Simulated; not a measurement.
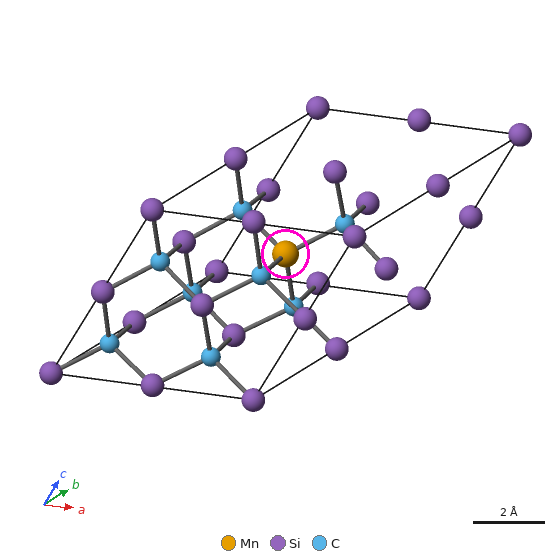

Crystal structure, ball-and-stick style, seen from a general direction. The supercell is outlined; an atom on or near a face, edge or corner is repeated at each equivalent position. The host is SiC, in a cell of 16 sites, and the cell carries a charge of +1. A ring marks the defect's site.

Which defect is modelled here, and what are its neighbours?

Answer. Manganese on a silicon site (a substitutional impurity). It is bonded to four C in a tetrahedral arrangement at about 1.9 Å.

Level of theory and settings: unnamed code, DFT PBE, scalar-relativistic, plane waves, PAW, a 420 eV plane-wave basis, k-grid 3×3×3, Gaussian smearing of 0.01 eV, collinear spins.

Does the defect carry a magnetic moment?

Answer. Yes, 2.0 μB in the cell.

The atoms were relaxed in the host's cell with DFT PBE, scalar-relativistic, plane waves, PAW.

Cost: the PBE relaxation behind this (16 atoms in its input) needed 7.2 s of wall time on 4 threads of AMD EPYC 7R43 (Zen 3), with a peak memory of 0.61 GiB. The machine was shared, so the time is rough. The program was a development build.
